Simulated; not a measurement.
**C₃H₁₂N₂Si: a spread of methods and bases**

How do the results and run time of C₃H₁₂N₂Si respond when the settings are drawn wide?

The runs use an electronic-structure code, Gaussian basis; the settings change from run to run.

**1. The relaxed structure**

An earlier PBE0-D4 in a triple-zeta def2 set relaxation fixed the geometry.

SMILES `C[Si](C)(C)NN`, 18 atoms, charge 0, spin multiplicity 1.

Atoms are counted from 1 here; the program's logs count them from 0.

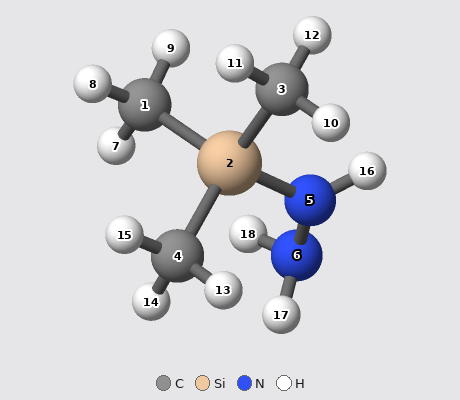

The geometry (carbon grey, silicon light orange, nitrogen blue, hydrogen white); atoms are numbered from 1 in the order of the file.

**2. SPW92/def2-SVP**

Options: atoms shaken by 0.03 Å, a point charge of 1.00 e beside it.

in.yaml

```yaml
crystal:
  periodic: [false, false, false]
  atoms:
    - {symbol: C, position_ang: [-0.844347, -1.647330, -0.042217]}
    - {symbol: Si, position_ang: [0.187378, -0.077722, -0.107115]}
    - {symbol: C, position_ang: [1.988675, -0.504634, 0.077741]}
    - {symbol: C, position_ang: [-0.137767, 0.785970, -1.637512]}
    - {symbol: N, position_ang: [-0.082027, 0.953533, 1.255674]}
    - {symbol: N, position_ang: [-1.377932, 1.465300, 1.595004]}
    - {symbol: H, position_ang: [-1.903010, -1.353244, 0.022509]}
    - {symbol: H, position_ang: [-0.684664, -2.228213, -0.870468]}
    - {symbol: H, position_ang: [-0.697806, -2.214226, 0.892484]}
    - {symbol: H, position_ang: [2.728540, 0.267669, -0.008023]}
    - {symbol: H, position_ang: [2.329429, -1.266747, -0.762306]}
    - {symbol: H, position_ang: [2.219602, -1.101664, 0.976294]}
    - {symbol: H, position_ang: [0.450075, 1.654356, -1.792924]}
    - {symbol: H, position_ang: [-1.179359, 1.101330, -1.658322]}
    - {symbol: H, position_ang: [0.004381, 0.140524, -2.526505]}
    - {symbol: H, position_ang: [0.524761, 0.995474, 2.069369]}
    - {symbol: H, position_ang: [-1.579341, 2.197575, 0.898384]}
    - {symbol: H, position_ang: [-2.038549, 0.745327, 1.631547]}
basis:
  gaussian: {orbitals: def2-SVP, point_charges: [{charge: 1.00, position_ang: [6.802, -0.832, 0.354]}]}
hamiltonian: {xc: {name: SPW92}}
```

The run is started by

```sh
$ dft run in.yaml --threads 8 --pin off --events-out ev --progress --plain --max-ram 18278MiB
```

The log of the run:

```text
Functional definition: SPW92
  name "SPW92"
  cite "Dirac, Proc. Camb. Phil. Soc. 26, 376 (1930) doi:10.1017/S0305004100016108"
  cite "Slater, Phys. Rev. 81, 385 (1951) doi:10.1103/PhysRev.81.385"
  cite "Perdew & Wang, Phys. Rev. B 45, 13244 (1992) doi:10.1103/PhysRevB.45.13244"
  exchange = slater_x
  correlation = pw_c
1710 factors; their error is unknown
mean field evaluation 1: about -14043.8962 eV, gradient 1.1e2 eV
mean field evaluation 2: about -14010.1909 eV, gradient 1.5e2 eV
mean field evaluation 4: about -14069.4267 eV, gradient 1.2e1 eV
mean field evaluation 8: about -14069.7295 eV, gradient 2.9e-1 eV
mean field evaluation 16: about -14069.6375 eV, gradient 5.4e-4 eV
mean field -14069.63752078 eV, -517.0496421459 hartree, gradient 3.0e-5 eV, S^2 0.000000; 0 other end points of the search recorded, 0 dependent functions left out
reference -14069.63755883 eV, -517.0496435442 hartree; 29, 29 occupied and 119, 119 virtual orbitals, 1710 factors
Total energy: -14069.63755883 eV, -517.0496435442 hartree
```

It took 0.6 s on 8 threads of Arm Neoverse V2, shared host.

**3. BCCD(T)/def2-SVP**

Options: charge +1, multiplicity 2.

in.yaml

```yaml
crystal:
  periodic: [false, false, false]
  atoms:
    - {symbol: C, position_ang: [-0.851994, -1.634802, 0.001968]}
    - {symbol: Si, position_ang: [0.226244, -0.099848, -0.061125]}
    - {symbol: C, position_ang: [2.032689, -0.565469, 0.050918]}
    - {symbol: C, position_ang: [-0.149965, 0.803286, -1.657531]}
    - {symbol: N, position_ang: [-0.081442, 0.950799, 1.275916]}
    - {symbol: N, position_ang: [-1.348142, 1.487489, 1.582977]}
    - {symbol: H, position_ang: [-1.915792, -1.378609, 0.006622]}
    - {symbol: H, position_ang: [-0.679731, -2.272775, -0.869735]}
    - {symbol: H, position_ang: [-0.646332, -2.225535, 0.898435]}
    - {symbol: H, position_ang: [2.672293, 0.319154, 0.000444]}
    - {symbol: H, position_ang: [2.312269, -1.227372, -0.772979]}
    - {symbol: H, position_ang: [2.251096, -1.091504, 0.984159]}
    - {symbol: H, position_ang: [0.492798, 1.679465, -1.772752]}
    - {symbol: H, position_ang: [-1.189447, 1.143063, -1.685261]}
    - {symbol: H, position_ang: [0.000780, 0.152793, -2.523570]}
    - {symbol: H, position_ang: [0.536382, 1.006226, 2.067768]}
    - {symbol: H, position_ang: [-1.600588, 2.187755, 0.896273]}
    - {symbol: H, position_ang: [-2.061118, 0.765905, 1.577483]}
basis:
  gaussian: {orbitals: def2-SVP}
total_charge: 1
magnetization: {spin_polarized: true, initial_magnetization: 1}
hamiltonian: {xc: {name: HF}}
correlation: {method: bccd_t}
```

Launched as before.

The log of the run:

```text
Functional definition: HF
  name "HF"
  cite "Fock, Z. Phys. 61, 126 (1930) doi:10.1007/BF01340294"
  parent pbe
  exchange = exact_x
  correlation = 0
1518 factors; integrals over basis functions are off by at most 1.4e-3 eV
mean field evaluation 1: about -14086.6843 eV, gradient 3.2e1 eV
mean field evaluation 2: about -14086.6869 eV, gradient 3.2e1 eV
mean field evaluation 4: about -14092.4160 eV, gradient 3.8e0 eV
mean field evaluation 8: about -14092.6859 eV, gradient 1.9e-1 eV
mean field evaluation 16: about -14086.6826 eV, gradient 3.2e1 eV
mean field evaluation 32: about -14091.6966 eV, gradient 6.1e0 eV
mean field evaluation 64: about -14090.1785 eV, gradient 8.8e-2 eV
mean field evaluation 96: about -14090.1881 eV, gradient 3.3e-1 eV
mean field -14092.68680296 eV, -517.8966876425 hartree, gradient 2.2e-6 eV, S^2 0.763529; 4 other end points of the search recorded, 0 dependent functions left out
determinant -14092.68680296 eV, -517.8966876425 hartree, with singles and doubles -14117.71264189 eV, -518.8163702601 hartree
determinant -14092.01167457 eV, -517.8718771317 hartree, with singles and doubles -14117.03063876 eV, -518.7913071075 hartree
determinant -14091.64977122 eV, -517.8585774289 hartree, with singles and doubles -14117.25919010 eV, -518.7997062144 hartree
determinant -14092.68680296 eV, -517.8966876425 hartree, with singles and doubles -14117.72447215 eV, -518.8168050142 hartree
determinant -14091.64977122 eV, -517.8585774289 hartree, with singles and doubles -14117.69484884 eV, -518.8157163775 hartree
10 core orbitals not correlated: weight in the atoms' cores, before any rotation towards them, 1.000 or more for the frozen orbitals, at most 0.000 for the correlated occupied ones
reference -14092.68680296 eV, -517.8966876425 hartree; 19, 18 occupied and 119, 120 virtual orbitals, 1518 factors
second order -22.71109918 eV of doubles, -0.00000000 eV of singles
cycle   1  -24.99208442 eV  change    4.6e-2 eV  update   1.5e-2
cycle   2  -24.99978722 eV  change   -7.7e-3 eV  update   3.7e-3
cycle   3  -24.99810789 eV  change    1.7e-3 eV  update   2.2e-3
cycle   4  -24.99701720 eV  change    1.1e-3 eV  update   1.5e-3
cycle   5  -24.99746544 eV  change   -4.5e-4 eV  update   9.7e-4
cycle   6  -24.99709400 eV  change    3.7e-4 eV  update   6.4e-4
cycle   7  -24.99670591 eV  change    3.9e-4 eV  update   2.7e-4
cycle   8  -24.99670884 eV  change   -2.9e-6 eV  update   1.3e-4
cycle   9  -24.99673680 eV  change   -2.8e-5 eV  update   4.7e-5
cycle  10  -24.99672761 eV  change    9.2e-6 eV  update   2.9e-5
perturbative correction -0.77659145 eV, -0.0285392095 hartree
Total energy: -14118.46012202 eV, -518.8438396483 hartree
```

It took 3.7 min on 8 threads of Arm Neoverse V2, shared host; peak memory 4.2 GiB.

⟨S²⟩ 0.764.

**4. wB97/aug-cc-pVTZ**

Set apart from the defaults: coordinates scaled by 1.05, a grid of angular degree 47.

in.yaml

```yaml
crystal:
  periodic: [false, false, false]
  atoms:
    - {symbol: C, position_ang: [-0.894594, -1.716542, 0.002066]}
    - {symbol: Si, position_ang: [0.237556, -0.104840, -0.064181]}
    - {symbol: C, position_ang: [2.134323, -0.593742, 0.053464]}
    - {symbol: C, position_ang: [-0.157463, 0.843450, -1.740407]}
    - {symbol: N, position_ang: [-0.085514, 0.998339, 1.339711]}
    - {symbol: N, position_ang: [-1.415549, 1.561863, 1.662126]}
    - {symbol: H, position_ang: [-2.011581, -1.447539, 0.006953]}
    - {symbol: H, position_ang: [-0.713718, -2.386414, -0.913222]}
    - {symbol: H, position_ang: [-0.678648, -2.336812, 0.943357]}
    - {symbol: H, position_ang: [2.805908, 0.335111, 0.000466]}
    - {symbol: H, position_ang: [2.427882, -1.288741, -0.811628]}
    - {symbol: H, position_ang: [2.363651, -1.146079, 1.033367]}
    - {symbol: H, position_ang: [0.517438, 1.763439, -1.861390]}
    - {symbol: H, position_ang: [-1.248919, 1.200216, -1.769524]}
    - {symbol: H, position_ang: [0.000818, 0.160432, -2.649749]}
    - {symbol: H, position_ang: [0.563201, 1.056537, 2.171156]}
    - {symbol: H, position_ang: [-1.680618, 2.297142, 0.941087]}
    - {symbol: H, position_ang: [-2.164173, 0.804200, 1.656357]}
basis:
  gaussian: {orbitals: aug-cc-pVTZ, final_grid: {core_spheres: 20, valence_spheres: 16, degree: 47}}
hamiltonian: {xc: {name: wB97}}
output: {forces: true}
```

The command is unchanged.

The log of the run:

```text
Functional definition: wB97
  name "wB97"
  cite "Chai & Head-Gordon, J. Chem. Phys. 128, 084106 (2008) doi:10.1063/1.2834918"
  cite "Becke, J. Chem. Phys. 107, 8554 (1997) doi:10.1063/1.475007"
  parameter omega = 0.4/bohr
  parameter cx1 = 1.13116
  parameter cx2 = -2.74915
  parameter cx3 = 12.0900
  parameter cx4 = -5.71642
  parameter css1 = -2.55352
  parameter css2 = 11.8926
  parameter css3 = -26.9452
  parameter css4 = 17.0927
  parameter cos1 = 3.99051
  parameter cos2 = -17.0066
  parameter cos3 = 1.07292
  parameter cos4 = 8.88211
  # The coefficients of nought are those of the uniform gas.
  exchange = spin_sum(e_x_unif_sr(omega)*poly(b97_u_x, 1, cx1, cx2, cx3, cx4)) + exact_x_lr(omega)
  correlation = spin_sum(e_c_pw_same_spin*poly(b97_u_same, 1, css1, css2, css3, css4))
      + integral(e_c_pw_opposite_spin*poly(b97_u_opposite, 1, cos1, cos2, cos3, cos4))
2103 factors; their error is unknown
1221 factors; integrals over basis functions are off by at most 2.7e-5 eV
mean field evaluation 1: about -14157.1656 eV, gradient 6.2e1 eV
mean field evaluation 2: about -14161.2074 eV, gradient 4.7e1 eV
mean field evaluation 4: about -14165.7531 eV, gradient 2.4e0 eV
mean field evaluation 8: about -14165.7694 eV, gradient 2.0e-1 eV
mean field evaluation 16: about -14165.7006 eV, gradient 7.1e-4 eV
mean field -14165.70055987 eV, -520.5798937185 hartree, gradient 7.7e-5 eV, S^2 0.000000; 0 other end points of the search recorded, 0 dependent functions left out
the calculation of the forces begins
reference -14165.70053944 eV, -520.5798929679 hartree; 29, 29 occupied and 527, 527 virtual orbitals, 2103 factors
Total energy: -14165.70053944 eV, -520.5798929679 hartree
Atom 0 at    -0.894594    -1.716542     0.002066 Å, force    -0.189105    -0.256902     0.007337 eV/Å
Atom 1 at     0.237556    -0.104840    -0.064181 Å, force    -0.079987     0.164742     0.237647 eV/Å
Atom 2 at     2.134323    -0.593742     0.053464 Å, force     0.277776    -0.065467     0.019769 eV/Å
Atom 3 at    -0.157463     0.843450    -1.740407 Å, force    -0.072494     0.157979    -0.231343 eV/Å
Atom 4 at    -0.085514     0.998339     1.339711 Å, force    -0.259171    -0.123765     0.365928 eV/Å
Atom 5 at    -1.415549     1.561863     1.662126 Å, force    -0.017660    -0.690983    -1.334747 eV/Å
Atom 6 at    -2.011581    -1.447539     0.006953 Å, force     1.589058    -0.346980    -0.000770 eV/Å
Atom 7 at    -0.713718    -2.386414    -0.913222 Å, force    -0.231884     0.970834     1.291466 eV/Å
Atom 8 at    -0.678648    -2.336812     0.943357 Å, force    -0.294410     0.900665    -1.337027 eV/Å
Atom 9 at     2.805908     0.335111     0.000466 Å, force    -0.979951    -1.315980     0.078120 eV/Å
Atom 10 at     2.427882    -1.288741    -0.811628 Å, force    -0.450520     0.993488     1.221112 eV/Å
Atom 11 at     2.363651    -1.146079     1.033367 Å, force    -0.353092     0.796234    -1.390469 eV/Å
Atom 12 at     0.517438     1.763439    -1.861390 Å, force    -0.957321    -1.319145     0.190260 eV/Å
Atom 13 at    -1.248919     1.200216    -1.769524 Å, force     1.543363    -0.512697     0.074550 eV/Å
Atom 14 at     0.000818     0.160432    -2.649749 Å, force    -0.210653     0.946552     1.315245 eV/Å
Atom 15 at     0.563201     1.056537     2.171156 Å, force    -1.393928    -0.120361    -1.553207 eV/Å
Atom 16 at    -1.680618     2.297142     0.941087 Å, force     0.599164    -1.491838     1.189344 eV/Å
Atom 17 at    -2.164173     0.804200     1.656357 Å, force     1.480814     1.313625    -0.143216 eV/Å
Dipole moment:    -0.012986    -0.159320    -0.190483 e Å
```

It took 16 s on 8 threads of Arm Neoverse V2, shared host; peak memory 3.2 GiB.

Largest force 2.090 eV/Å, dipole 1.19 D.

**5. wPBEh/def2-TZVP**

This run has a point charge of 0.50 e beside it.

in.yaml

```yaml
crystal:
  periodic: [false, false, false]
  atoms:
    - {symbol: C, position_ang: [-0.851994, -1.634802, 0.001968]}
    - {symbol: Si, position_ang: [0.226244, -0.099848, -0.061125]}
    - {symbol: C, position_ang: [2.032689, -0.565469, 0.050918]}
    - {symbol: C, position_ang: [-0.149965, 0.803286, -1.657531]}
    - {symbol: N, position_ang: [-0.081442, 0.950799, 1.275916]}
    - {symbol: N, position_ang: [-1.348142, 1.487489, 1.582977]}
    - {symbol: H, position_ang: [-1.915792, -1.378609, 0.006622]}
    - {symbol: H, position_ang: [-0.679731, -2.272775, -0.869735]}
    - {symbol: H, position_ang: [-0.646332, -2.225535, 0.898435]}
    - {symbol: H, position_ang: [2.672293, 0.319154, 0.000444]}
    - {symbol: H, position_ang: [2.312269, -1.227372, -0.772979]}
    - {symbol: H, position_ang: [2.251096, -1.091504, 0.984159]}
    - {symbol: H, position_ang: [0.492798, 1.679465, -1.772752]}
    - {symbol: H, position_ang: [-1.189447, 1.143063, -1.685261]}
    - {symbol: H, position_ang: [0.000780, 0.152793, -2.523570]}
    - {symbol: H, position_ang: [0.536382, 1.006226, 2.067768]}
    - {symbol: H, position_ang: [-1.600588, 2.187755, 0.896273]}
    - {symbol: H, position_ang: [-2.061118, 0.765905, 1.577483]}
basis:
  gaussian: {orbitals: def2-TZVP, point_charges: [{charge: 0.50, position_ang: [6.191, 0.020, -0.438]}]}
hamiltonian: {xc: {name: wPBEh}}
output: {forces: true}
```

Launched as before.

The log of the run:

```text
Functional definition: wPBEh
  name "wPBEh"
  cite "Heyd, Scuseria & Ernzerhof, J. Chem. Phys. 118, 8207 (2003) doi:10.1063/1.1564060"
  cite "Krukau, Vydrov, Izmaylov & Scuseria, J. Chem. Phys. 125, 224106 (2006) doi:10.1063/1.2404663"
  cite "Heyd & Scuseria, J. Chem. Phys. 120, 7274 (2004) doi:10.1063/1.1668634"
  cite "Ernzerhof & Perdew, J. Chem. Phys. 109, 3313 (1998) doi:10.1063/1.476928"
  cite "Perdew, Burke & Ernzerhof, Phys. Rev. Lett. 77, 3865 (1996) doi:10.1103/PhysRevLett.77.3865"
  parent pbe
  parameter a = 0.25
  parameter omega = 0.11/bohr
  exchange = wpbe_x - a*pbe_x_sr(omega) + a*exact_x_sr(omega)
  correlation = pbe_c
1646 factors; their error is unknown
131 factors; integrals over basis functions are off by at most 2.8e-7 eV
mean field evaluation 1: about -14138.0973 eV, gradient 9.7e1 eV
mean field evaluation 2: about -14125.8777 eV, gradient 1.2e2 eV
mean field evaluation 4: about -14157.9581 eV, gradient 6.6e0 eV
mean field evaluation 8: about -14158.0521 eV, gradient 9.8e-2 eV
mean field evaluation 16: about -14158.0738 eV, gradient 1.4e-4 eV
mean field -14158.07378700 eV, -520.2996149853 hartree, gradient 1.2e-5 eV, S^2 0.000000; 0 other end points of the search recorded, 0 dependent functions left out
the calculation of the forces begins
reference -14158.07383590 eV, -520.2996167824 hartree; 29, 29 occupied and 235, 235 virtual orbitals, 1646 factors
Total energy: -14158.07383590 eV, -520.2996167824 hartree
Atom 0 at    -0.851994    -1.634802     0.001968 Å, force     0.087643    -0.023328    -0.005364 eV/Å
Atom 1 at     0.226244    -0.099848    -0.061125 Å, force    -0.386040     0.069998     0.004068 eV/Å
Atom 2 at     2.032689    -0.565469     0.050918 Å, force     0.256586    -0.079478     0.007367 eV/Å
Atom 3 at    -0.149965     0.803286    -1.657531 Å, force     0.082069    -0.016600    -0.011661 eV/Å
Atom 4 at    -0.081442     0.950799     1.275916 Å, force     0.122848    -0.018350    -0.001925 eV/Å
Atom 5 at    -1.348142     1.487489     1.582977 Å, force    -0.025994    -0.013858    -0.059369 eV/Å
Atom 6 at    -1.915792    -1.378609     0.006622 Å, force     0.030263     0.006911    -0.001155 eV/Å
Atom 7 at    -0.679731    -2.272775    -0.869735 Å, force    -0.018564    -0.008114     0.006820 eV/Å
Atom 8 at    -0.646332    -2.225535     0.898435 Å, force    -0.017783    -0.006886    -0.006395 eV/Å
Atom 9 at     2.672293     0.319154     0.000444 Å, force    -0.025358     0.078635     0.009193 eV/Å
Atom 10 at     2.312269    -1.227372    -0.772979 Å, force    -0.036079    -0.025662    -0.016102 eV/Å
Atom 11 at     2.251096    -1.091504     0.984159 Å, force    -0.018797    -0.004524     0.009023 eV/Å
Atom 12 at     0.492798     1.679465    -1.772752 Å, force    -0.018879     0.016331    -0.016839 eV/Å
Atom 13 at    -1.189447     1.143063    -1.685261 Å, force     0.026505    -0.011061     0.008099 eV/Å
Atom 14 at     0.000780     0.152793    -2.523570 Å, force    -0.015449     0.010761    -0.007411 eV/Å
Atom 15 at     0.536382     1.006226     2.067768 Å, force    -0.022416     0.005292     0.020258 eV/Å
Atom 16 at    -1.600588     2.187755     0.896273 Å, force    -0.001583     0.006828     0.029443 eV/Å
Atom 17 at    -2.061118     0.765905     1.577483 Å, force     0.008163     0.019573     0.027200 eV/Å
Dipole moment:    -0.199088    -0.129371    -0.140659 e Å
```

Run time: 3.8 s. Hardware: 8 threads of Arm Neoverse V2, shared host; peak memory 0.94 GiB.

Largest force 0.392 eV/Å, dipole 1.33 D.

**6. CCSD/6-31G**

Options: charge +1, multiplicity 2, atoms shaken by 0.15 Å, the search for lower states set to light.

in.yaml

```yaml
crystal:
  periodic: [false, false, false]
  atoms:
    - {symbol: C, position_ang: [-0.991077, -1.541446, 0.410026]}
    - {symbol: Si, position_ang: [0.106230, -0.323237, -0.104938]}
    - {symbol: C, position_ang: [1.963155, -0.642700, 0.126624]}
    - {symbol: C, position_ang: [-0.250433, 1.000437, -1.592659]}
    - {symbol: N, position_ang: [-0.054243, 1.196560, 1.469328]}
    - {symbol: N, position_ang: [-1.390564, 1.738239, 1.768516]}
    - {symbol: H, position_ang: [-1.867579, -1.492164, -0.183758]}
    - {symbol: H, position_ang: [-0.576675, -2.112654, -0.855569]}
    - {symbol: H, position_ang: [-0.967620, -2.255848, 0.893269]}
    - {symbol: H, position_ang: [2.469716, 0.281024, -0.008783]}
    - {symbol: H, position_ang: [2.413280, -1.209309, -0.811360]}
    - {symbol: H, position_ang: [2.426585, -1.129847, 0.639206]}
    - {symbol: H, position_ang: [0.591727, 1.587874, -1.779575]}
    - {symbol: H, position_ang: [-0.950687, 1.008789, -1.661718]}
    - {symbol: H, position_ang: [-0.005957, 0.381671, -2.721769]}
    - {symbol: H, position_ang: [0.633908, 1.100712, 1.987821]}
    - {symbol: H, position_ang: [-1.528759, 2.321975, 1.069703]}
    - {symbol: H, position_ang: [-2.030617, 0.344359, 1.620700]}
basis:
  gaussian: {orbitals: 6-31G}
total_charge: 1
magnetization: {spin_polarized: true, initial_magnetization: 1}
hamiltonian: {xc: {name: HF}}
correlation: {method: ccsd}
scf: {lower_state_search: light}
```

Same command.

The log of the run:

```text
Functional definition: HF
  name "HF"
  cite "Fock, Z. Phys. 61, 126 (1930) doi:10.1007/BF01340294"
  parent pbe
  exchange = exact_x
  correlation = 0
1171 factors; integrals over basis functions are off by at most 2.3e-4 eV
mean field evaluation 1: about -14069.9380 eV, gradient 3.4e1 eV
mean field evaluation 2: about -14069.9364 eV, gradient 3.4e1 eV
mean field evaluation 4: about -14076.9281 eV, gradient 3.5e0 eV
mean field evaluation 8: about -14077.6115 eV, gradient 1.0e0 eV
mean field evaluation 16: about -14077.8301 eV, gradient 1.1e-1 eV
mean field evaluation 32: about -14077.7481 eV, gradient 6.7e-1 eV
mean field evaluation 64: about -14077.6016 eV, gradient 5.0e-6 eV
mean field evaluation 96: about -14077.6016 eV, gradient 9.7e-4 eV
mean field evaluation 128: about -14076.1447 eV, gradient 8.8e-1 eV
mean field evaluation 160: about -14076.1821 eV, gradient 2.4e-1 eV
mean field evaluation 192: about -14077.5984 eV, gradient 9.4e-4 eV
mean field evaluation 224: about -14073.4862 eV, gradient 5.7e-2 eV
mean field -14077.82912943 eV, -517.3506782112 hartree, gradient 2.7e-6 eV, S^2 1.073719; 5 other end points of the search recorded, 0 dependent functions left out
determinant -14077.82912943 eV, -517.3506782112 hartree, with singles and doubles -14094.26903414 eV, -517.9548335659 hartree
determinant -14077.60162063 eV, -517.3423174169 hartree, with singles and doubles -14094.28193122 eV, -517.9553075249 hartree
determinant -14075.72172371 eV, -517.2732324794 hartree, with singles and doubles -14091.21024408 eV, -517.8424251046 hartree
determinant -14077.82912943 eV, -517.3506782112 hartree, with singles and doubles -14094.30315231 eV, -517.9560873855 hartree
determinant -14077.60162063 eV, -517.3423174169 hartree, with singles and doubles -14094.30051377 eV, -517.9559904210 hartree
determinant -14077.59835104 eV, -517.3421972618 hartree, with singles and doubles -14094.29484130 eV, -517.9557819616 hartree
determinant -14077.59835104 eV, -517.3421972618 hartree, with singles and doubles -14094.30579363 eV, -517.9561844525 hartree
10 core orbitals not correlated: weight in the atoms' cores, before any rotation towards them, 1.000 or more for the frozen orbitals, at most 0.000 for the correlated occupied ones
reference -14077.82912943 eV, -517.3506782112 hartree; 19, 18 occupied and 53, 54 virtual orbitals, 1171 factors
second order -13.94573255 eV of doubles, -0.00000000 eV of singles
cycle   1  -16.47403108 eV  change   -8.2e-6 eV  update   5.1e-6
Total energy: -14094.30316051 eV, -517.9560876869 hartree
```

Wall time 32 s (8 threads of Arm Neoverse V2, shared host); peak memory 0.7 GiB.

⟨S²⟩ 1.074, T1 0.036. The spin excess of 0.32 shows a contaminated determinant.

[end of part 1 of 2]
